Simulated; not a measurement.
HBr: geometry relaxation

System: HBr.
Method: RKS PBE0-D4/def2-TZVP.

Figures and captions count atoms from 1; the log counts them from 0 in places.

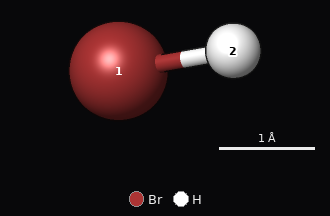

*The starting structure (ball-and-stick view, seen at a tilt; atoms are numbered from 1 in the order of the input).*

Input file
```yaml
crystal:
  periodic: [false, false, false]
  atoms:
    - {symbol: Br, position_ang: [0.817768, 1.251798, -4.045518]}
    - {symbol: H, position_ang: [0.547361, 0.832285, -2.694425]}
basis:
  gaussian: {orbitals: def2-TZVP}
hamiltonian: {xc: pbe0, dispersion: d4}
relax: {f_tol: 0.005, max_steps: 200}
```

Run on 4 threads of AMD EPYC, 15 GiB of memory available, shared host.

Run as:
```bash
dft run in.yaml --threads 4 --pin off --events-out ev --progress --plain --max-ram 9574MiB
```

What the program printed
```
Functional definition: PBE0
  name "PBE0"
  cite "Adamo & Barone, J. Chem. Phys. 110, 6158 (1999) doi:10.1063/1.478522"
  cite "Perdew, Burke & Ernzerhof, Phys. Rev. Lett. 77, 3865 (1996) doi:10.1103/PhysRevLett.77.3865"
  parent pbe
  parameter a = 0.25
  parameter kappa = 0.804
  parameter beta = 0.06672455060314922
  exchange = (1 - a)*pbe_x(kappa = kappa, mu = beta*pi^2/3) + a*exact_x
  correlation = pbe_c(beta = beta)
457 factors; their error is unknown
mean field evaluation 1: about -70054.0230 eV, gradient 6.5e0 eV
mean field evaluation 2: about -70054.0880 eV, gradient 3.7e0 eV
mean field evaluation 4: about -70054.1278 eV, gradient 6.9e-2 eV
mean field evaluation 8: about -70054.5678 eV, gradient 2.5e-3 eV
mean field -70054.56784274 eV, -2574.4578835291 hartree, gradient 1.2e-5 eV, S^2 0.000000; 0 other end points of the search recorded, 0 dependent functions left out
the calculation of the forces begins
reference -70054.56786004 eV, -2574.4578841648 hartree; 18, 18 occupied and 36, 36 virtual orbitals, 457 factors
relax step   1: F+E_penalty+E_count = -70054.57336860 eV  Δ(F+E_penalty+E_count) = +0.000e0 eV  max|allowed force component| = 4.600e-1 eV/Å  Δτ_max = 0.0000 Å  (23 SCF iters, accepted)
these checks for a lower state are left out or cut short: starts, cluster_reference, orbital_swaps, neighbouring_geometries, increment
457 factors; their error is unknown
mean field evaluation 16: about -70054.1321 eV, gradient 1.0e-3 eV
mean field -70054.57265547 eV, -2574.4580603937 hartree, gradient 9.2e-6 eV, S^2 0.000000; 0 other end points of the search recorded, 0 dependent functions left out
the calculation of the forces begins
reference -70054.57267275 eV, -2574.4580610287 hartree; 18, 18 occupied and 36, 36 virtual orbitals, 457 factors
relax step   2: F+E_penalty+E_count = -70054.57817582 eV  Δ(F+E_penalty+E_count) = -4.807e-3 eV  max|allowed force component| = 7.550e-2 eV/Å  Δτ_max = 0.0083 Å  (28 SCF iters, accepted)
these checks for a lower state are left out or cut short: starts, cluster_reference, orbital_swaps, neighbouring_geometries, increment
457 factors; their error is unknown
mean field -70054.57278214 eV, -2574.4580650488 hartree, gradient 9.1e-6 eV, S^2 0.000000; 0 other end points of the search recorded, 0 dependent functions left out
the calculation of the forces begins
reference -70054.57279942 eV, -2574.4580656837 hartree; 18, 18 occupied and 36, 36 virtual orbitals, 457 factors
relax step   3: F+E_penalty+E_count = -70054.57830144 eV  Δ(F+E_penalty+E_count) = -1.256e-4 eV  max|allowed force component| = 1.252e-3 eV/Å  Δτ_max = 0.0016 Å  (29 SCF iters, accepted)
457 factors; their error is unknown
mean field evaluation 32: about -70054.1322 eV, gradient 1.2e-4 eV
```

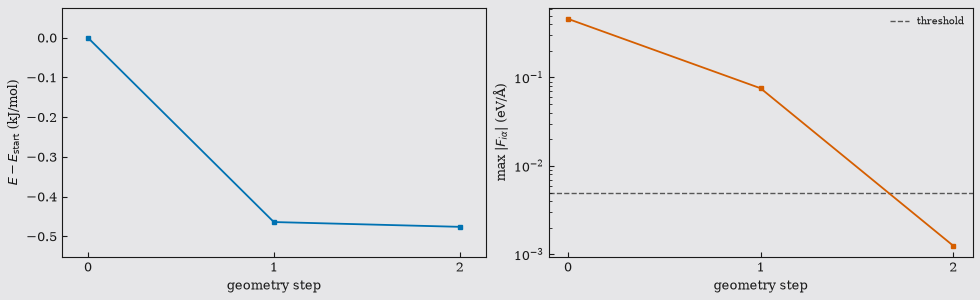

*Progress of the relaxation, step by step (the first geometry is step 0 here and step 1 in the log).*

The largest moves after the best rigid fit, 0.010 Å, are those of Br1 and H2. Largest moves by element: H 0.010 Å, Br 0.010 Å. Among the contacts that change: Br1–H2 1.440 → 1.420 Å. Over 2 geometry steps the energy falls by 0.48 kJ/mol. Largest force component: 0.46 eV/Å at the start, 0.0013 eV/Å at the end. (Atoms are counted from 1 in the order of the input.)

```
mean field -70054.57278214 eV, -2574.4580650488 hartree, gradient 9.1e-6 eV, S^2 0.000000; 1 other end points of the search recorded, 0 dependent functions left out
the calculation of the forces begins
reference -70054.57279942 eV, -2574.4580656837 hartree; 18, 18 occupied and 36, 36 virtual orbitals, 457 factors
Total energy: -70054.57831872 eV, -2574.4582685143 hartree
Atom 0 at     0.815906     1.248909    -4.036214 Å, force     0.000251     0.000389    -0.001252 eV/Å
Atom 1 at     0.549223     0.835174    -2.703729 Å, force    -0.000251    -0.000389     0.001252 eV/Å
Dipole moment:    -0.037235    -0.057767     0.186045 e Å
```

Trajectory as extended XYZ (Å, eV, eV/Å), 3 frames, from step=1 to step=3
```
2
Properties=species:S:1:pos:R:3:forces:R:3 step=1 energy=-70054.57337
Br    0.8178    1.2518   -4.0455   -0.0921  -0.1428   0.4600
H     0.5474    0.8323   -2.6944    0.0921   0.1428  -0.4600
2
Properties=species:S:1:pos:R:3:forces:R:3 step=2 energy=-70054.57818
Br    0.8162    1.2494   -4.0377   -0.0151  -0.0234   0.0755
H     0.5489    0.8347   -2.7022    0.0151   0.0234  -0.0755
2
Properties=species:S:1:pos:R:3:forces:R:3 step=3 energy=-70054.57830
Br    0.8159    1.2489   -4.0362    0.0003   0.0004  -0.0013
H     0.5492    0.8352   -2.7037   -0.0003  -0.0004   0.0013
```

Key numbers

- outcome: converged
- total energy: −70054.5783 eV
- mean-field energy: −70054.5728 eV
- dispersion energy: −0.0055 eV
- SCF solution under orbital rotations: stable
- largest force (length of the vector) at the end: 0.001 eV/Å
- dipole moment: 0.95 D
- peak memory: 0.47 GiB

The PBE0-D4/def2-TZVP relaxation behind this (2 atoms in its input) needed 0.5 s (wall time) on 4 threads of AMD EPYC 9R45. The machine was shared with other jobs. The program was a development build.
